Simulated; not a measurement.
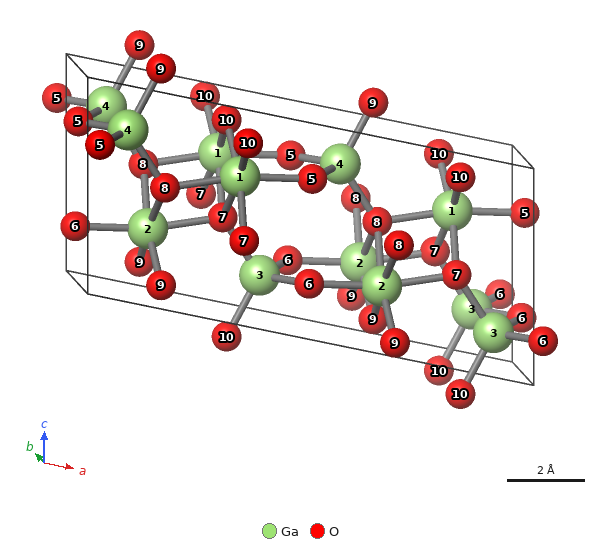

*The structure as given in the input (ball-and-stick view of the cell 2 times as large as that of the calculation, set on its symmetry axes, seen slightly off an axis; bonded neighbours outside the cell are drawn too; atoms are numbered from 1 in the order of the input).*

## Geometry relaxation of Ga2O3 (part 1 of 2)

The run: geometry relaxation of Ga2O3 (10 atoms in the cell). Method and program: DFT PBE, scalar-relativistic, plane waves, PAW, no spin polarisation.

The structure derives from a Materials Project entry. It belongs to a series of runs on one base structure; here: structure listed in a database for this formula (C2/m, No. 12). Figures and captions count atoms from 1; the log counts them from 0 in places.

## Input file
```yaml
crystal:
  lattice:
    - [6.1402367086, -1.5237836756, 0.0]
    - [6.1402367086, 1.5237836756, 0.0]
    - [-1.3841308865, 0.0, 5.6503488592]
  atoms:
    - { symbol: Ga, position: [0.3411617, 0.3411617, 0.68526966] }
    - { symbol: Ga, position: [0.6588383, 0.6588383, 0.31473034] }
    - { symbol: Ga, position: [0.9095256, 0.9095256, 0.205214] }
    - { symbol: Ga, position: [0.0904744, 0.0904744, 0.794786] }
    - { symbol: O, position: [0.50353087, 0.50353087, 0.74333591] }
    - { symbol: O, position: [0.49646913, 0.49646913, 0.25666409] }
    - { symbol: O, position: [0.82662894, 0.82662894, 0.43676984] }
    - { symbol: O, position: [0.17337106, 0.17337106, 0.56323016] }
    - { symbol: O, position: [0.16450498, 0.16450498, 0.10915408] }
    - { symbol: O, position: [0.83549502, 0.83549502, 0.89084592] }
basis:
  ecutwfc: 420
kpoints:
  mp_grid: { grid: [6, 6, 4] }
hamiltonian:
  xc: pbe
scf:
  occupations: { method: gaussian, width: 0.1 }
  lower_state_search: "off"
output:
  forces: true
  stress: true
  eigenvalues: true
relax:
  adjacent_minimum: "off"
  f_tol: 0.04
  max_steps: 70
  cell: { stress_tol: 0.4 }
```

Run on 4 threads of Intel Xeon (Granite Rapids), 192 GiB of memory available, shared host.

Launched with:
```bash
dft run input.yaml --threads 4 --pin off --max-ram 10240MiB --backend cpu --events-out ev --progress --plain --runs-dir out
```

## The program's output
```
basis.fft_grid_basis auto: the FFT boxes are laid along the combinations [[1, -1, 0], [0, 1, 0], [0, 0, 1]] of the cell's own vectors, 3.048, 6.326 and 5.817 Å long. The dense box has 24×45×40 points. Along the cell's own vectors, as sized, it would have 45×45×40, 1.88 times as many. Of the 4 symmetry operations that the crystal satisfies within crystal.symmetry.tolerance (time reversal apart; of a slab, those that keep its plane) the dense box along the cell's own vectors carries 4, and the one as laid loses 2 of those. basis.fft_grid_basis: typed keeps the cell's own vectors: state it where this run's energies or levels are differenced outside the engine with another run's, or held beside a run that keeps those vectors.
Engine: dft, x86_64-unknown-linux-gnu
Pseudopotentials: kind: paw
Pseudopotential: Ga, paw, valence charge 13, recommended cutoff 420 eV (normal), Ga.paw
Pseudopotential: O, paw, valence charge 6, recommended cutoff 420 eV (normal), O.paw
Functional definition: PBE
  parameter kappa = 0.804
  parameter beta = 0.06672455060314922
  exchange = pbe_x(kappa = kappa, mu = beta*pi^2/3)
  correlation = pbe_c(beta = beta)
Crystal: 10 atoms, lattice volume = 105.734 Å³
Basis set: ecut = 420 eV, 2047 PW (Γ), FFT grids on a1−a2, a2, a3, exchange–correlation on 48×90×80 points (8 copies of the dense FFT grid, shifted against one another)
Bands: 54, of which v1, the nominal top of the filled ones, is band 44 counted from 1 (43 counted from 0)
Symmetry: 4 space group operations
Space group: C2/m (ITA 12), of the structure as read, at distance tolerance 4.7e-5 Å
k-points: 47 of 144
Non-local potential: Ga, projectors of the file, l = 0: 2, l = 1: 2, l = 2: 3, l = 3: 1
Non-local potential: O, projectors of the file, l = 0: 2, l = 1: 2, l = 2: 1
PAW form: soft (Blöchl's): semilocal exchange-correlation on the pseudo side does not see the compensation charge
PAW one-centre angular grid: Ga, 590 points (default); XC on 64 Gauss nodes
PAW one-centre angular grid: O, 110 points (default); XC on 64 Gauss nodes
Initial density: superposition of atomic densities (neutral atoms: chi_scale 0, normalization atom), corrected by the library's trained network
Initial wavefunctions: pseudopotential atomic-orbital guess
Functional: x = pbe(κ = 0.804, μ = 0.2195149727645171), c = pbe(β = 0.06672455060314922)
SCF iter   1: F=—  HF=-18540.038534 eV  |F-HF|=—  |Δ(HF+E_count)|=         —  Δρ=1.11e-3  dr2=4.15e-4  ethr=1.77e-3  ⟨swp⟩=5.8  Hψ=9217  notcnv=0  defer=23
preconditioner: auto → Resta (q_TF=auto, 2.646 Å⁻¹)  ε∞=4.7  [insulator: Δε(μ)=2.312 eV  Ē_g=17.728 eV  σ=0.100 eV  W_gap=1.00  n_scr=34 (ndim 8)  ℏωp=33.9 eV  f_vac=0.015  D(μ)=0.00/eV (n_scr^D=0)  ε∞_Penn≈4.7]
SCF iter   2: F=—  HF=-18540.039563 eV  |F-HF|=—  |Δ(HF+E_count)|=   1.03e-3  Δρ=5.88e-4  dr2=1.32e-4  ethr=4.72e-7  ⟨swp⟩=2.8  Hψ=5260  notcnv=0  defer=36
SCF iter   3: F=—  HF=-18540.040006 eV  |F-HF|=—  |Δ(HF+E_count)|=   4.43e-4  Δρ=2.16e-4  dr2=3.54e-5  ethr=1.50e-7  ⟨swp⟩=2.0  Hψ=4416  notcnv=0  defer=36
SCF iter   4: F=—  HF=-18540.040112 eV  |F-HF|=—  |Δ(HF+E_count)|=   1.05e-4  Δρ=6.15e-5  dr2=3.55e-6  ethr=4.02e-8  ⟨swp⟩=2.0  Hψ=4134  notcnv=0  defer=36
SCF iter   5: F=—  HF=-18540.040115 eV  |F-HF|=—  |Δ(HF+E_count)|=   2.71e-6  Δρ=2.75e-5  dr2=7.95e-7  ethr=4.03e-9  ⟨swp⟩=2.0  Hψ=3410  notcnv=0  defer=36
SCF iter   6: F=—  HF=-18540.040115 eV  |F-HF|=—  |Δ(HF+E_count)|=   4.24e-7  Δρ=1.49e-5  dr2=1.76e-7  ethr=9.04e-10  ⟨swp⟩=2.0  Hψ=4383  notcnv=0  defer=36
SCF iter   7: F=-18540.040115 eV  HF=-18540.040115 eV  |F-HF|=7.93e-9  |Δ(HF+E_count)|=   3.26e-8  Δρ=3.86e-6  dr2=1.00e-8  ethr=1.14e-10  ⟨swp⟩=9.2  Hψ=10492  notcnv=0
SCF 1 converged in 7 iterations: F = -18540.040115 eV  dr2 = 1.00e-8
  greatest PAW one-centre occupation: 0.998 electrons in one spin orbital (limit 2), on the Ga atom at site 1 (counted from 0), in its partial waves of l = 2
relax step   1: F+E_penalty+E_count = -18540.04011501 eV  Δ(F+E_penalty+E_count) = +0.000e0 eV  max|allowed force component| = 1.517e-1 eV/Å  Δτ_max = 0.0000 Å  P = +6.742 GPa  Ω = 105.734 Å³  (7 SCF iters, dr2 threshold 1.00e-7 eV, accepted)
Crystal: 10 atoms, lattice volume = 107.975 Å³
Basis set: ecut = 420 eV, 2089 PW (Γ), FFT grids on a1−a2, a2, a3, exchange–correlation on 48×90×80 points (8 copies of the dense FFT grid, shifted against one another)
Initial density: handed on by an earlier stage of this run
Initial wavefunctions: those handed on with the density
iter 1 solved again at ethr=1.29e-5 eV; its pass at ethr=3.10e-3 eV (dr2=1.13e-2 eV) is discarded
SCF iter   1: F=—  HF=-18540.094205 eV  |F-HF|=—  |Δ(HF+E_count)|=         —  Δρ=3.93e-3  dr2=1.12e-2  ethr=1.29e-5  ⟨swp⟩=2.0  Hψ=11600  notcnv=0
preconditioner: auto → Resta (q_TF=auto, 2.637 Å⁻¹)  ε∞=4.7  [insulator: Δε(μ)=2.133 eV  Ē_g=17.532 eV  σ=0.100 eV  W_gap=1.00  n_scr=34 (ndim 8)  ℏωp=33.5 eV  f_vac=0.020  D(μ)=0.00/eV (n_scr^D=0)  ε∞_Penn≈4.7]
SCF iter   2: F=—  HF=-18540.091292 eV  |F-HF|=—  |Δ(HF+E_count)|=   2.91e-3  Δρ=1.37e-3  dr2=1.14e-3  ethr=1.27e-5  ⟨swp⟩=2.6  Hψ=4553  notcnv=0
SCF iter   3: F=—  HF=-18540.091260 eV  |F-HF|=—  |Δ(HF+E_count)|=   3.16e-5  Δρ=6.27e-4  dr2=3.30e-4  ethr=1.30e-6  ⟨swp⟩=1.0  Hψ=2538  notcnv=0
SCF iter   4: F=—  HF=-18540.091439 eV  |F-HF|=—  |Δ(HF+E_count)|=   1.79e-4  Δρ=1.68e-4  dr2=2.36e-5  ethr=3.75e-7  ⟨swp⟩=2.3  Hψ=4510  notcnv=0
SCF iter   5: F=—  HF=-18540.091449 eV  |F-HF|=—  |Δ(HF+E_count)|=   9.93e-6  Δρ=1.11e-4  dr2=1.01e-5  ethr=2.68e-8  ⟨swp⟩=2.0  Hψ=4584  notcnv=0
SCF iter   6: F=-18540.091448 eV  HF=-18540.091448 eV  |F-HF|=2.42e-7  |Δ(HF+E_count)|=   1.24e-6  Δρ=1.80e-5  dr2=2.77e-7  ethr=1.14e-9  ⟨swp⟩=4.0  Hψ=11984  notcnv=0
SCF 2 converged in 6 iterations: F = -18540.091448 eV  dr2 = 2.77e-7
relax step   2: F+E_penalty+E_count = -18540.09144801 eV  Δ(F+E_penalty+E_count) = -5.133e-2 eV  max|allowed force component| = 8.965e-2 eV/Å  Δτ_max = 0.0124 Å  P = +2.634 GPa  Ω = 107.975 Å³  energy of the carried Pulay correction = -1.061e-2 eV  (6 SCF iters, dr2 threshold 1.00e-6 eV, accepted)
Crystal: 10 atoms, lattice volume = 109.374 Å³
Basis set: ecut = 420 eV, 2133 PW (Γ), FFT grids on a1−a2, a2, a3, exchange–correlation on 48×90×80 points (8 copies of the dense FFT grid, shifted against one another)
iter 1 solved again at ethr=5.19e-6 eV; its pass at ethr=3.10e-3 eV (dr2=4.57e-3 eV) is discarded
SCF iter   1: F=—  HF=-18540.098354 eV  |F-HF|=—  |Δ(HF+E_count)|=         —  Δρ=2.39e-3  dr2=4.47e-3  ethr=5.19e-6  ⟨swp⟩=2.0  Hψ=11028  notcnv=0
preconditioner: auto → Resta (q_TF=auto, 2.631 Å⁻¹)  ε∞=4.6  [insulator: Δε(μ)=2.028 eV  Ē_g=17.435 eV  σ=0.100 eV  W_gap=1.00  n_scr=34 (ndim 8)  ℏωp=33.3 eV  f_vac=0.021  D(μ)=0.00/eV (n_scr^D=0)  ε∞_Penn≈4.6]
SCF iter   2: F=—  HF=-18540.097134 eV  |F-HF|=—  |Δ(HF+E_count)|=   1.22e-3  Δρ=7.33e-4  dr2=3.84e-4  ethr=5.07e-6  ⟨swp⟩=2.5  Hψ=4547  notcnv=0
SCF iter   3: F=—  HF=-18540.097262 eV  |F-HF|=—  |Δ(HF+E_count)|=   1.28e-4  Δρ=3.59e-4  dr2=1.23e-4  ethr=4.36e-7  ⟨swp⟩=1.0  Hψ=2538  notcnv=0
SCF iter   4: F=—  HF=-18540.097283 eV  |F-HF|=—  |Δ(HF+E_count)|=   2.17e-5  Δρ=8.25e-5  dr2=5.46e-6  ethr=1.40e-7  ⟨swp⟩=2.1  Hψ=4217  notcnv=0
SCF iter   5: F=—  HF=-18540.097288 eV  |F-HF|=—  |Δ(HF+E_count)|=   4.80e-6  Δρ=5.37e-5  dr2=2.43e-6  ethr=1.14e-9  ⟨swp⟩=7.3  Hψ=11581  notcnv=0
SCF iter   6: F=-18540.097287 eV  HF=-18540.097287 eV  |F-HF|=9.68e-8  |Δ(HF+E_count)|=   1.01e-6  Δρ=1.10e-5  dr2=9.30e-8  ethr=1.14e-9  ⟨swp⟩=3.0  Hψ=11040  notcnv=0
SCF 3 converged in 6 iterations: F = -18540.097287 eV  dr2 = 9.30e-8
relax step   3: F+E_penalty+E_count = -18540.09728716 eV  Δ(F+E_penalty+E_count) = -5.839e-3 eV  max|allowed force component| = 2.320e-2 eV/Å  Δτ_max = 0.0038 Å  P = +0.136 GPa  Ω = 109.374 Å³  energy of the carried Pulay correction = -1.713e-2 eV  (6 SCF iters, dr2 threshold 1.00e-6 eV, accepted)
Initial wavefunctions: pseudopotential atomic-orbital guess (no wavefunctions were taken with the density)
iter 1 solved again at ethr=1.16e-7 eV; its pass at ethr=3.10e-3 eV (dr2=1.02e-4 eV) is discarded
SCF iter   1: F=—  HF=-18540.111995 eV  |F-HF|=—  |Δ(HF+E_count)|=         —  Δρ=7.40e-4  dr2=3.14e-5  ethr=1.16e-7  ⟨swp⟩=3.0  Hψ=15223  notcnv=0
preconditioner: auto → Resta (q_TF=auto, 2.631 Å⁻¹)  ε∞=4.6  [insulator: Δε(μ)=2.040 eV  Ē_g=17.453 eV  σ=0.100 eV  W_gap=1.00  n_scr=34 (ndim 8)  ℏωp=33.3 eV  f_vac=0.019  D(μ)=0.00/eV (n_scr^D=0)  ε∞_Penn≈4.6]
SCF iter   2: F=—  HF=-18540.116080 eV  |F-HF|=—  |Δ(HF+E_count)|=   4.08e-3  Δρ=3.72e-4  dr2=9.94e-6  ethr=3.57e-8  ⟨swp⟩=2.8  Hψ=4563  notcnv=0
SCF iter   3: F=—  HF=-18540.117267 eV  |F-HF|=—  |Δ(HF+E_count)|=   1.19e-3  Δρ=1.31e-4  dr2=9.95e-7  ethr=1.13e-8  ⟨swp⟩=2.4  Hψ=4064  notcnv=0
SCF iter   4: F=—  HF=-18540.117429 eV  |F-HF|=—  |Δ(HF+E_count)|=   1.62e-4  Δρ=1.05e-5  dr2=4.67e-8  ethr=1.13e-9  ⟨swp⟩=2.0  Hψ=4606  notcnv=0
SCF iter   5: F=-18540.117430 eV  HF=-18540.117430 eV  |F-HF|=1.47e-7  |Δ(HF+E_count)|=   1.40e-7  Δρ=4.34e-6  dr2=5.74e-9  ethr=7.27e-12  ⟨swp⟩=5.8  Hψ=9964  notcnv=0
SCF 4 converged in 5 iterations: F = -18540.117430 eV  dr2 = 5.74e-9
relax step   4: F+E_penalty+E_count = -18540.11742968 eV  Δ(F+E_penalty+E_count) = -2.014e-2 eV  max|allowed force component| = 2.270e-2 eV/Å  Δτ_max = 0.0000 Å  P = +0.428 GPa  Ω = 109.374 Å³  stress off target by 5.66e-1 GPa  SCF on the basis re-selected at this cell (its energy is not comparable with the rows above)  (5 SCF iters)
basis re-selected at this cell: Δ(F+E_penalty+E_count) = -2.014e-2 eV, ΔP = +0.293 GPa vs the last step (what re-selecting the basis moved, of the pressure what is left beyond the Pulay correction that the steps carried, after the strain that the cell walked since its last selection, with what the two solves' SCF thresholds leave and, on support functions, any second-order correction that the steps lacked; it is no measure of the basis error at this ecutwfc). This SCF's stress stands 5.66e-1 GPa from its target on what of the cell is left free (relax.cell.stress_tol is 4.00e-1 GPa) and its largest allowed force component is 2.27e-2 eV/Å (relax.f_tol is 4.00e-2 eV/Å): not within both, so this SCF does not close the relaxation
Crystal: 10 atoms, lattice volume = 109.632 Å³
Basis set: ecut = 420 eV, 2141 PW (Γ), FFT grids on a1−a2, a2, a3, exchange–correlation on 48×90×80 points (8 copies of the dense FFT grid, shifted against one another)
iter 1 solved again at ethr=2.86e-7 eV; its pass at ethr=3.10e-3 eV (dr2=2.51e-4 eV) is discarded
SCF iter   1: F=—  HF=-18540.116673 eV  |F-HF|=—  |Δ(HF+E_count)|=         —  Δρ=7.20e-4  dr2=2.52e-4  ethr=2.86e-7  ⟨swp⟩=2.0  Hψ=10442  notcnv=0
preconditioner: auto → Resta (q_TF=auto, 2.630 Å⁻¹)  ε∞=4.6  [insulator: Δε(μ)=2.021 eV  Ē_g=17.431 eV  σ=0.100 eV  W_gap=1.00  n_scr=34 (ndim 8)  ℏωp=33.3 eV  f_vac=0.020  D(μ)=0.00/eV (n_scr^D=0)  ε∞_Penn≈4.6]
SCF iter   2: F=—  HF=-18540.116740 eV  |F-HF|=—  |Δ(HF+E_count)|=   6.73e-5  Δρ=3.12e-4  dr2=3.89e-5  ethr=2.86e-7  ⟨swp⟩=3.0  Hψ=4811  notcnv=0
SCF iter   3: F=—  HF=-18540.116737 eV  |F-HF|=—  |Δ(HF+E_count)|=   2.53e-6  Δρ=9.57e-5  dr2=6.37e-6  ethr=4.42e-8  ⟨swp⟩=2.1  Hψ=3409  notcnv=0
SCF iter   4: F=-18540.116739 eV  HF=-18540.116739 eV  |F-HF|=8.87e-8  |Δ(HF+E_count)|=   1.40e-6  Δρ=2.59e-5  dr2=7.64e-7  ethr=9.09e-10  ⟨swp⟩=3.9  Hψ=11573  notcnv=0
SCF 5 converged in 4 iterations: F = -18540.116739 eV  dr2 = 7.64e-7
relax step   5: F+E_penalty+E_count = -18540.11673885 eV  Δ(F+E_penalty+E_count) = +6.908e-4 eV  max|allowed force component| = 1.632e-2 eV/Å  Δτ_max = 0.0025 Å  P = +0.000 GPa  Ω = 109.632 Å³  energy of the carried Pulay correction = -1.207e-3 eV  (4 SCF iters, dr2 threshold 8.00e-7 eV, accepted)
iter 1 solved again at ethr=5.63e-8 eV; its pass at ethr=3.10e-3 eV (dr2=4.95e-5 eV) is discarded
SCF iter   1: F=—  HF=-18540.117758 eV  |F-HF|=—  |Δ(HF+E_count)|=         —  Δρ=1.30e-4  dr2=1.22e-6  ethr=5.63e-8  ⟨swp⟩=3.0  Hψ=16024  notcnv=0
preconditioner: auto → Resta (q_TF=auto, 2.630 Å⁻¹)  ε∞=4.6  [insulator: Δε(μ)=2.023 eV  Ē_g=17.434 eV  σ=0.100 eV  W_gap=1.00  n_scr=34 (ndim 8)  ℏωp=33.3 eV  f_vac=0.020  D(μ)=0.00/eV (n_scr^D=0)  ε∞_Penn≈4.6]
SCF iter   2: F=—  HF=-18540.118046 eV  |F-HF|=—  |Δ(HF+E_count)|=   2.88e-4  Δρ=6.65e-5  dr2=4.50e-7  ethr=1.39e-9  ⟨swp⟩=2.0  Hψ=3370  notcnv=0
SCF iter   3: F=—  HF=-18540.118100 eV  |F-HF|=—  |Δ(HF+E_count)|=   5.44e-5  Δρ=1.25e-5  dr2=1.27e-7  ethr=5.12e-10  ⟨swp⟩=3.0  Hψ=4725  notcnv=0
SCF iter   4: F=—  HF=-18540.118100 eV  |F-HF|=—  |Δ(HF+E_count)|=   2.02e-7  Δρ=6.10e-6  dr2=7.92e-9  ethr=1.44e-10  ⟨swp⟩=2.0  Hψ=4199  notcnv=0
SCF iter   5: F=-18540.118100 eV  HF=-18540.118100 eV  |F-HF|=1.44e-9  |Δ(HF+E_count)|=   4.16e-7  Δρ=1.43e-6  dr2=1.70e-9  ethr=7.27e-12  ⟨swp⟩=5.5  Hψ=9501  notcnv=0
SCF 6 converged in 5 iterations: F = -18540.118100 eV  dr2 = 1.70e-9
relax step   6: F+E_penalty+E_count = -18540.11810029 eV  Δ(F+E_penalty+E_count) = -1.361e-3 eV  max|allowed force component| = 1.709e-2 eV/Å  Δτ_max = 0.0000 Å  P = +0.008 GPa  Ω = 109.632 Å³  stress off target by 1.06e-1 GPa  SCF on the basis re-selected at this cell (its energy is not comparable with the rows above)  (5 SCF iters)
```

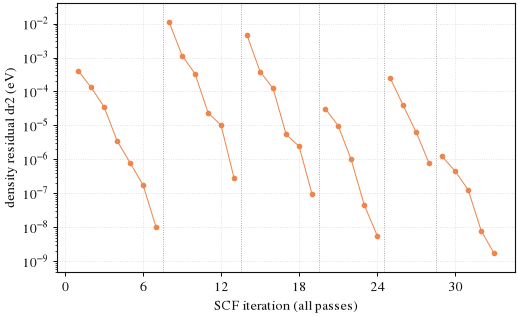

*Convergence of the self-consistent field: density residual dr2 against the SCF iteration. The dotted lines part the SCF passes of the relaxation: geometry steps, rejected trials and re-solves on a re-selected basis.*

The 6 passes take 4 to 7 iterations each, 33 in all.

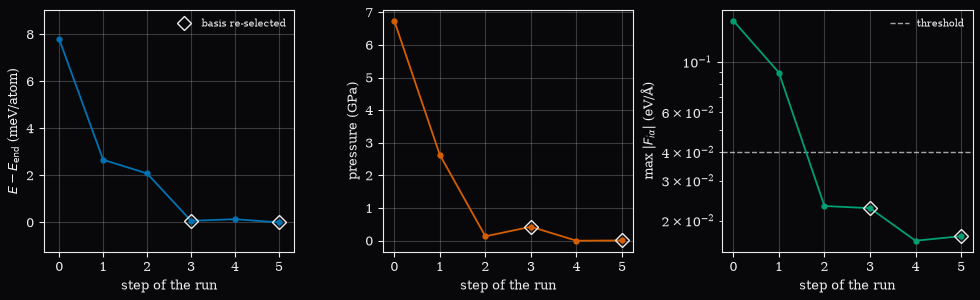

*Progress of the relaxation, step by step (the first geometry is step 0 here and step 1 in the log).*

Time and hardware: the PBE cell relaxation behind this (10 atoms in its input) took 13 s of wall time on 4 threads of Intel Xeon 6975P-C (Granite Rapids). The machine was shared, so the time is rough. The program was a development build.
